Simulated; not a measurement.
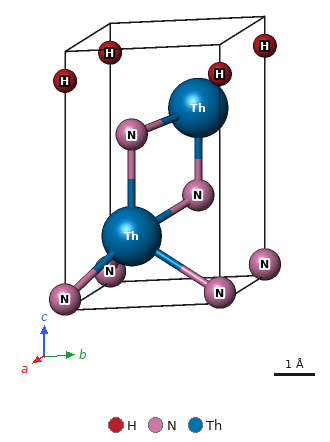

*The input geometry (ball-and-stick view of the cell of the calculation, seen slightly off an axis).*

Near neighbours in the crystal (not all of them lie inside the picture): H has 1 N at 1.02 Å; N has 4 Th at 2.22 to 2.59 Å; N has 1 H at 1.02 Å and 3 Th at 2.65 Å; Th has 7 N at 2.42 to 2.65 Å; Th has 4 N at 2.22 to 2.34 Å.

## Geometry relaxation, with input and output: Th₂HN₃ (part 1 of 2)

- system: Th₂HN₃ (P3m1, 6 atoms in the cell)
- method: DFT PBE, scalar-relativistic, plane waves, PAW, no spin polarisation

The structure derives from a Materials Project entry. It belongs to a series of runs on one base structure; here: volume 15.172 Å³/atom.

The input
```yaml
crystal:
  lattice:
    - [3.991536104, 0.0, 0.0]
    - [-1.995768052, 3.4567716661, 0.0]
    - [0.0, 0.0, 6.5977284654]
  atoms:
    - { symbol: H, position: [0.0, 0.0, 0.8866703361] }
    - { symbol: "N", position: [0.6666666667, 0.3333333333, 0.6341480724] }
    - { symbol: "N", position: [0.3333333333, 0.6666666667, 0.3544260167] }
    - { symbol: "N", position: [0.0, 0.0, 0.0418225415] }
    - { symbol: Th, position: [0.6666666667, 0.3333333333, 0.2412933013] }
    - { symbol: Th, position: [0.3333333333, 0.6666666667, 0.691649732] }
basis:
  ecutwfc: 420
  ecutrho_ratio: 4
kpoints:
  mp_grid: { grid: [6, 6, 4] }
hamiltonian:
  xc: pbe
scf:
  occupations: { method: gaussian, width: 0.05 }
output:
  forces: true
  stress: true
  eigenvalues: true
relax:
  f_tol: 0.04
  max_steps: 40
  cell: { stress_tol: 0.4, fix: [volume] }
```

Machine: 8 threads of Arm Neoverse N1, 24 GiB of memory available, shared host.

Run as:
```bash
dft run input.yaml --threads 8 --pin off --max-ram 12288MiB --backend cpu --events-out ev --progress --plain --runs-dir out
```

The program's output
```
Engine: dft, aarch64-unknown-linux-gnu
Pseudopotentials: kind: paw
Pseudopotential: H, paw, valence charge 1, recommended cutoff 420 eV (normal), H.paw
Pseudopotential: N, paw, valence charge 5, recommended cutoff 420 eV (normal), N.paw
Pseudopotential: Th, paw, valence charge 12, recommended cutoff 420 eV (normal), Th.paw
Functional definition: PBE
  parameter kappa = 0.804
  parameter beta = 0.06672455060314922
  exchange = pbe_x(kappa = kappa, mu = beta*pi^2/3)
  correlation = pbe_c(beta = beta)
Crystal: 6 atoms, lattice volume = 91.034 Å³
Basis set: ecut = 420 eV, 1763 PW (Γ), exchange–correlation on 54×54×90 points (8 copies of the dense FFT grid, shifted against one another)
Bands: 26, of which v1, the nominal top of the filled ones, is band 20 counted from 1 (19 counted from 0)
Symmetry: 6 space group operations
Space group: P3m1 (ITA 156), of the structure as read, at distance tolerance 4.5e-5 Å
k-points: 24 of 144 (time reversal used)
Non-local potential: H, projectors of the file, l = 0: 2, l = 1: 1
Non-local potential: N, projectors of the file, l = 0: 2, l = 1: 2, l = 2: 1
Non-local potential: Th, projectors of the file, l = 0: 3, l = 1: 2, l = 2: 2, l = 3: 3
PAW form: soft (Blöchl's): semilocal exchange-correlation on the pseudo side does not see the compensation charge
PAW one-centre angular grid: H, 110 points (default); XC on 64 Gauss nodes
PAW one-centre angular grid: N, 110 points (default); XC on 64 Gauss nodes
PAW one-centre angular grid: Th, 590 points (default); XC on 64 Gauss nodes
Initial density: superposition of atomic densities (neutral atoms: chi_scale 0, normalization atom), corrected by the library's trained network
Initial wavefunctions: pseudopotential atomic-orbital guess
Functional: x = pbe(κ = 0.804, μ = 0.2195149727645171), c = pbe(β = 0.06672455060314922)
SCF iter   1: F=—  HF=-27642.812957 eV  |F-HF|=—  |Δ(HF+E_count)|=         —  Δρ=6.05e-3  dr2=5.57e-2  ethr=1.77e-3  ⟨swp⟩=5.8  Hψ=3011  notcnv=0
preconditioner: auto → Resta (q_TF=auto, 2.379 Å⁻¹)  ε∞=4.9  [insulator: Δε(μ)=1.117 eV  Ē_g=11.790 eV  σ=0.050 eV  W_gap=1.00  n_scr=22 (ndim 8)  ℏωp=23.4 eV  f_vac=0.000  D(μ)=0.00/eV (n_scr^D=0)  ε∞_Penn≈4.9]
SCF iter   2: F=—  HF=-27642.807124 eV  |F-HF|=—  |Δ(HF+E_count)|=   5.83e-3  Δρ=3.37e-3  dr2=9.49e-3  ethr=1.39e-4  ⟨swp⟩=2.6  Hψ=1132  notcnv=0  defer=42
SCF iter   3: F=—  HF=-27642.807496 eV  |F-HF|=—  |Δ(HF+E_count)|=   3.72e-4  Δρ=1.64e-3  dr2=3.43e-3  ethr=2.37e-5  ⟨swp⟩=2.0  Hψ=933  notcnv=0  defer=42
SCF iter   4: F=—  HF=-27642.807391 eV  |F-HF|=—  |Δ(HF+E_count)|=   1.05e-4  Δρ=5.06e-4  dr2=2.70e-4  ethr=8.58e-6  ⟨swp⟩=2.0  Hψ=774  notcnv=0  defer=42
SCF iter   5: F=—  HF=-27642.807456 eV  |F-HF|=—  |Δ(HF+E_count)|=   6.47e-5  Δρ=1.53e-4  dr2=2.15e-5  ethr=6.76e-7  ⟨swp⟩=2.8  Hψ=1096  notcnv=0  defer=42
SCF iter   6: F=—  HF=-27642.807449 eV  |F-HF|=—  |Δ(HF+E_count)|=   7.08e-6  Δρ=1.03e-4  dr2=1.14e-5  ethr=5.37e-8  ⟨swp⟩=2.0  Hψ=975  notcnv=0  defer=42
SCF iter   7: F=—  HF=-27642.807447 eV  |F-HF|=—  |Δ(HF+E_count)|=   1.54e-6  Δρ=2.52e-5  dr2=4.84e-7  ethr=2.85e-8  ⟨swp⟩=2.0  Hψ=845  notcnv=0  defer=42
SCF iter   8: F=-27642.807447 eV  HF=-27642.807447 eV  |F-HF|=8.48e-9  |Δ(HF+E_count)|=   4.74e-7  Δρ=5.19e-6  dr2=2.71e-8  ethr=2.50e-10  ⟨swp⟩=13.1  Hψ=3262  notcnv=0
SCF 1 converged in 8 iterations: F = -27642.807447 eV  dr2 = 2.71e-8
  greatest PAW one-centre occupation: 0.979 electrons in one spin orbital (limit 2), on the Th atom at site 5 (counted from 0), in its partial waves of l = 0
relax step   1: F+E_penalty+E_count = -27642.80744745 eV  Δ(F+E_penalty+E_count) = +0.000e0 eV  max|allowed force component| = 6.051e-1 eV/Å  Δτ_max = 0.0000 Å  P = -0.204 GPa  Ω = 91.034 Å³  fix = [volume]  reactions: volume -0.204 GPa  (8 SCF iters, dr2 threshold 1.00e-7 eV, accepted)
Basis set: ecut = 420 eV, 1785 PW (Γ), exchange–correlation on 54×54×90 points (8 copies of the dense FFT grid, shifted against one another)
Initial density: handed on by an earlier stage of this run
Initial wavefunctions: those handed on with the density
iter 1 solved again at ethr=1.63e-3 eV; its pass at ethr=3.10e-3 eV (dr2=6.51e-1 eV) is discarded
SCF iter   1: F=—  HF=-27642.809491 eV  |F-HF|=—  |Δ(HF+E_count)|=         —  Δρ=2.57e-2  dr2=6.56e-1  ethr=1.63e-3  ⟨swp⟩=1.0  Hψ=5015  notcnv=0
preconditioner: auto → Resta (q_TF=auto, 2.379 Å⁻¹)  ε∞=5.0  [insulator: Δε(μ)=1.127 eV  Ē_g=11.653 eV  σ=0.050 eV  W_gap=1.00  n_scr=22 (ndim 8)  ℏωp=23.4 eV  f_vac=0.003  D(μ)=0.00/eV (n_scr^D=0)  ε∞_Penn≈5.0]
SCF iter   2: F=—  HF=-27642.701316 eV  |F-HF|=—  |Δ(HF+E_count)|=   1.08e-1  Δρ=1.17e-2  dr2=9.48e-2  ethr=1.63e-3  ⟨swp⟩=3.1  Hψ=1053  notcnv=0  defer=2
SCF iter   3: F=—  HF=-27642.684993 eV  |F-HF|=—  |Δ(HF+E_count)|=   1.63e-2  Δρ=5.26e-3  dr2=2.12e-2  ethr=2.37e-4  ⟨swp⟩=3.1  Hψ=1219  notcnv=0  defer=45
SCF iter   4: F=—  HF=-27642.682253 eV  |F-HF|=—  |Δ(HF+E_count)|=   2.74e-3  Δρ=8.76e-4  dr2=5.53e-4  ethr=5.30e-5  ⟨swp⟩=2.0  Hψ=891  notcnv=0  defer=45
SCF iter   5: F=—  HF=-27642.682471 eV  |F-HF|=—  |Δ(HF+E_count)|=   2.18e-4  Δρ=3.96e-4  dr2=1.62e-4  ethr=1.38e-6  ⟨swp⟩=2.3  Hψ=1087  notcnv=0  defer=45
SCF iter   6: F=—  HF=-27642.682489 eV  |F-HF|=—  |Δ(HF+E_count)|=   1.75e-5  Δρ=1.91e-4  dr2=4.02e-5  ethr=4.05e-7  ⟨swp⟩=2.0  Hψ=867  notcnv=0  defer=45
SCF iter   7: F=—  HF=-27642.682495 eV  |F-HF|=—  |Δ(HF+E_count)|=   6.37e-6  Δρ=5.40e-5  dr2=4.52e-6  ethr=1.00e-7  ⟨swp⟩=2.0  Hψ=795  notcnv=0  defer=45
SCF iter   8: F=—  HF=-27642.682498 eV  |F-HF|=—  |Δ(HF+E_count)|=   3.23e-6  Δρ=5.26e-5  dr2=3.08e-6  ethr=1.13e-8  ⟨swp⟩=2.1  Hψ=873  notcnv=0  defer=45
SCF iter   9: F=-27642.682498 eV  HF=-27642.682498 eV  |F-HF|=4.30e-8  |Δ(HF+E_count)|=   2.55e-7  Δρ=8.91e-6  dr2=8.89e-8  ethr=1.50e-9  ⟨swp⟩=12.7  Hψ=3654  notcnv=0
SCF 2 converged in 9 iterations: F = -27642.682498 eV  dr2 = 8.89e-8
relax step   2: F+E_penalty+E_count = -27642.68249803 eV  Δ(F+E_penalty+E_count) = +1.249e-1 eV  max|allowed force component| = 1.730e0 eV/Å  Δτ_max = 0.1791 Å  P = -6.085 GPa  Ω = 91.034 Å³  energy of the carried Pulay correction = -9.788e-17 eV  fix = [volume]  (9 SCF iters, dr2 threshold 6.00e-7 eV, rejected (line search))
iter 1 solved again at ethr=6.67e-4 eV; its pass at ethr=3.10e-3 eV (dr2=2.67e-1 eV) is discarded
SCF iter   1: F=—  HF=-27642.886225 eV  |F-HF|=—  |Δ(HF+E_count)|=         —  Δρ=1.61e-2  dr2=2.69e-1  ethr=6.67e-4  ⟨swp⟩=1.0  Hψ=4822  notcnv=0
preconditioner: auto → Resta (q_TF=auto, 2.379 Å⁻¹)  ε∞=4.9  [insulator: Δε(μ)=1.340 eV  Ē_g=11.812 eV  σ=0.050 eV  W_gap=1.00  n_scr=22 (ndim 8)  ℏωp=23.4 eV  f_vac=0.000  D(μ)=0.00/eV (n_scr^D=0)  ε∞_Penn≈4.9]
SCF iter   2: F=—  HF=-27642.841375 eV  |F-HF|=—  |Δ(HF+E_count)|=   4.49e-2  Δρ=7.49e-3  dr2=3.75e-2  ethr=6.67e-4  ⟨swp⟩=3.5  Hψ=1135  notcnv=0  defer=3
SCF iter   3: F=—  HF=-27642.835615 eV  |F-HF|=—  |Δ(HF+E_count)|=   5.76e-3  Δρ=3.30e-3  dr2=8.91e-3  ethr=9.38e-5  ⟨swp⟩=3.0  Hψ=1069  notcnv=0  defer=9
SCF iter   4: F=—  HF=-27642.834425 eV  |F-HF|=—  |Δ(HF+E_count)|=   1.19e-3  Δρ=6.70e-4  dr2=2.82e-4  ethr=2.23e-5  ⟨swp⟩=2.0  Hψ=881  notcnv=0  defer=9
SCF iter   5: F=—  HF=-27642.834482 eV  |F-HF|=—  |Δ(HF+E_count)|=   5.70e-5  Δρ=1.78e-4  dr2=3.51e-5  ethr=7.05e-7  ⟨swp⟩=2.3  Hψ=1029  notcnv=0  defer=9
SCF iter   6: F=—  HF=-27642.834483 eV  |F-HF|=—  |Δ(HF+E_count)|=   4.20e-7  Δρ=1.40e-4  dr2=2.14e-5  ethr=8.78e-8  ⟨swp⟩=2.0  Hψ=889  notcnv=0  defer=9
SCF iter   7: F=—  HF=-27642.834478 eV  |F-HF|=—  |Δ(HF+E_count)|=   4.58e-6  Δρ=3.37e-5  dr2=1.27e-6  ethr=5.36e-8  ⟨swp⟩=2.0  Hψ=859  notcnv=0  defer=9
SCF iter   8: F=—  HF=-27642.834481 eV  |F-HF|=—  |Δ(HF+E_count)|=   2.98e-6  Δρ=1.22e-5  dr2=1.72e-7  ethr=3.18e-9  ⟨swp⟩=2.6  Hψ=997  notcnv=0  defer=9
SCF iter   9: F=—  HF=-27642.834481 eV  |F-HF|=—  |Δ(HF+E_count)|=   4.02e-8  Δρ=8.54e-6  dr2=7.77e-8  ethr=4.29e-10  ⟨swp⟩=2.0  Hψ=889  notcnv=0  defer=9
SCF iter  10: F=—  HF=-27642.834481 eV  |F-HF|=—  |Δ(HF+E_count)|=   5.26e-9  Δρ=2.23e-6  dr2=5.76e-9  ethr=1.94e-10  ⟨swp⟩=2.0  Hψ=817  notcnv=0  defer=9
SCF iter  11: F=-27642.834481 eV  HF=-27642.834481 eV  |F-HF|=6.55e-11  |Δ(HF+E_count)|=   1.14e-9  Δρ=4.59e-7  dr2=2.79e-10  ethr=9.60e-12  ⟨swp⟩=10.4  Hψ=3001  notcnv=0
SCF 3 converged in 11 iterations: F = -27642.834481 eV  dr2 = 2.79e-10
relax step   3: F+E_penalty+E_count = -27642.83448107 eV  Δ(F+E_penalty+E_count) = -2.703e-2 eV  max|allowed force component| = 2.916e-1 eV/Å  Δτ_max = 0.0636 Å  P = -2.729 GPa  Ω = 91.034 Å³  energy of the carried Pulay correction = -1.631e-16 eV  fix = [volume]  reactions: volume -2.729 GPa  (11 SCF iters, accepted)
iter 1 solved again at ethr=1.75e-5 eV; its pass at ethr=3.10e-3 eV (dr2=6.99e-3 eV) is discarded
SCF iter   1: F=—  HF=-27642.842096 eV  |F-HF|=—  |Δ(HF+E_count)|=         —  Δρ=3.01e-3  dr2=5.10e-3  ethr=1.75e-5  ⟨swp⟩=2.1  Hψ=4207  notcnv=0
preconditioner: auto → Resta (q_TF=auto, 2.379 Å⁻¹)  ε∞=4.9  [insulator: Δε(μ)=1.215 eV  Ē_g=11.758 eV  σ=0.050 eV  W_gap=1.00  n_scr=22 (ndim 8)  ℏωp=23.4 eV  f_vac=0.000  D(μ)=0.00/eV (n_scr^D=0)  ε∞_Penn≈4.9]
SCF iter   2: F=—  HF=-27642.841136 eV  |F-HF|=—  |Δ(HF+E_count)|=   9.60e-4  Δρ=1.48e-3  dr2=1.07e-3  ethr=1.27e-5  ⟨swp⟩=2.0  Hψ=904  notcnv=0
SCF iter   3: F=—  HF=-27642.840950 eV  |F-HF|=—  |Δ(HF+E_count)|=   1.85e-4  Δρ=5.82e-4  dr2=2.68e-4  ethr=2.66e-6  ⟨swp⟩=2.0  Hψ=836  notcnv=0
SCF iter   4: F=—  HF=-27642.840910 eV  |F-HF|=—  |Δ(HF+E_count)|=   4.04e-5  Δρ=9.79e-5  dr2=5.73e-6  ethr=6.70e-7  ⟨swp⟩=2.0  Hψ=905  notcnv=0
SCF iter   5: F=—  HF=-27642.840911 eV  |F-HF|=—  |Δ(HF+E_count)|=   1.16e-6  Δρ=2.87e-5  dr2=9.19e-7  ethr=1.50e-9  ⟨swp⟩=11.2  Hψ=3769  notcnv=0
SCF iter   6: F=-27642.840911 eV  HF=-27642.840911 eV  |F-HF|=2.42e-7  |Δ(HF+E_count)|=   1.96e-8  Δρ=1.74e-5  dr2=3.33e-7  ethr=1.50e-9  ⟨swp⟩=5.2  Hψ=2160  notcnv=0
SCF 4 converged in 6 iterations: F = -27642.840911 eV  dr2 = 3.33e-7
relax step   4: F+E_penalty+E_count = -27642.84091097 eV  Δ(F+E_penalty+E_count) = -6.430e-3 eV  max|allowed force component| = 1.784e-1 eV/Å  Δτ_max = 0.0223 Å  P = -3.227 GPa  Ω = 91.034 Å³  energy of the carried Pulay correction = +6.525e-17 eV  fix = [volume]  reactions: volume -3.227 GPa  (6 SCF iters, dr2 threshold 6.00e-7 eV, accepted)
iter 1 solved again at ethr=1.13e-5 eV; its pass at ethr=3.10e-3 eV (dr2=4.50e-3 eV) is discarded
SCF iter   1: F=—  HF=-27642.844781 eV  |F-HF|=—  |Δ(HF+E_count)|=         —  Δρ=2.34e-3  dr2=3.55e-3  ethr=1.13e-5  ⟨swp⟩=2.0  Hψ=4149  notcnv=0
preconditioner: auto → Resta (q_TF=auto, 2.379 Å⁻¹)  ε∞=4.9  [insulator: Δε(μ)=1.227 eV  Ē_g=11.753 eV  σ=0.050 eV  W_gap=1.00  n_scr=22 (ndim 8)  ℏωp=23.4 eV  f_vac=0.000  D(μ)=0.00/eV (n_scr^D=0)  ε∞_Penn≈4.9]
SCF iter   2: F=—  HF=-27642.844026 eV  |F-HF|=—  |Δ(HF+E_count)|=   7.55e-4  Δρ=1.13e-3  dr2=6.94e-4  ethr=8.87e-6  ⟨swp⟩=2.1  Hψ=943  notcnv=0
SCF iter   3: F=—  HF=-27642.843893 eV  |F-HF|=—  |Δ(HF+E_count)|=   1.32e-4  Δρ=4.66e-4  dr2=1.73e-4  ethr=1.73e-6  ⟨swp⟩=2.0  Hψ=840  notcnv=0
SCF iter   4: F=—  HF=-27642.843887 eV  |F-HF|=—  |Δ(HF+E_count)|=   6.79e-6  Δρ=8.62e-5  dr2=4.52e-6  ethr=4.32e-7  ⟨swp⟩=2.0  Hψ=909  notcnv=0
SCF iter   5: F=—  HF=-27642.843887 eV  |F-HF|=—  |Δ(HF+E_count)|=   9.47e-7  Δρ=3.01e-5  dr2=7.73e-7  ethr=1.50e-9  ⟨swp⟩=11.7  Hψ=3723  notcnv=0
SCF iter   6: F=-27642.843887 eV  HF=-27642.843888 eV  |F-HF|=2.78e-7  |Δ(HF+E_count)|=   1.19e-7  Δρ=1.90e-5  dr2=3.75e-7  ethr=1.50e-9  ⟨swp⟩=6.0  Hψ=2632  notcnv=0
SCF 5 converged in 6 iterations: F = -27642.843887 eV  dr2 = 3.75e-7
relax step   5: F+E_penalty+E_count = -27642.84388733 eV  Δ(F+E_penalty+E_count) = -2.976e-3 eV  max|allowed force component| = 7.355e-2 eV/Å  Δτ_max = 0.0184 Å  P = -3.753 GPa  Ω = 91.034 Å³  fix = [volume]  reactions: volume -3.753 GPa  (6 SCF iters, dr2 threshold 6.00e-7 eV, accepted)
iter 1 solved again at ethr=3.97e-6 eV; its pass at ethr=3.10e-3 eV (dr2=1.59e-3 eV) is discarded
SCF iter   1: F=—  HF=-27642.845046 eV  |F-HF|=—  |Δ(HF+E_count)|=         —  Δρ=1.50e-3  dr2=1.33e-3  ethr=3.97e-6  ⟨swp⟩=2.0  Hψ=4117  notcnv=0
preconditioner: auto → Resta (q_TF=auto, 2.379 Å⁻¹)  ε∞=4.9  [insulator: Δε(μ)=1.233 eV  Ē_g=11.757 eV  σ=0.050 eV  W_gap=1.00  n_scr=22 (ndim 8)  ℏωp=23.4 eV  f_vac=0.000  D(μ)=0.00/eV (n_scr^D=0)  ε∞_Penn≈4.9]
SCF iter   2: F=—  HF=-27642.844805 eV  |F-HF|=—  |Δ(HF+E_count)|=   2.42e-4  Δρ=7.61e-4  dr2=2.95e-4  ethr=3.33e-6  ⟨swp⟩=2.0  Hψ=836  notcnv=0
SCF iter   3: F=—  HF=-27642.844784 eV  |F-HF|=—  |Δ(HF+E_count)|=   2.06e-5  Δρ=3.31e-4  dr2=1.09e-4  ethr=7.37e-7  ⟨swp⟩=2.0  Hψ=904  notcnv=0
SCF iter   4: F=—  HF=-27642.844766 eV  |F-HF|=—  |Δ(HF+E_count)|=   1.75e-5  Δρ=6.25e-5  dr2=2.40e-6  ethr=2.72e-7  ⟨swp⟩=2.0  Hψ=908  notcnv=0
SCF iter   5: F=—  HF=-27642.844767 eV  |F-HF|=—  |Δ(HF+E_count)|=   7.85e-7  Δρ=3.44e-5  dr2=1.22e-6  ethr=8.45e-10  ⟨swp⟩=10.5  Hψ=3449  notcnv=0
SCF iter   6: F=-27642.844767 eV  HF=-27642.844767 eV  |F-HF|=5.78e-10  |Δ(HF+E_count)|=   1.87e-7  Δρ=7.09e-6  dr2=4.56e-8  ethr=8.45e-10  ⟨swp⟩=3.1  Hψ=2396  notcnv=0
SCF 6 converged in 6 iterations: F = -27642.844767 eV  dr2 = 4.56e-8
```

The PBE fixed-volume relaxation behind this (6 atoms in its input) needed 14 s of wall time on 8 threads of Arm Neoverse N1. The machine was shared with other jobs. The program was a development build.
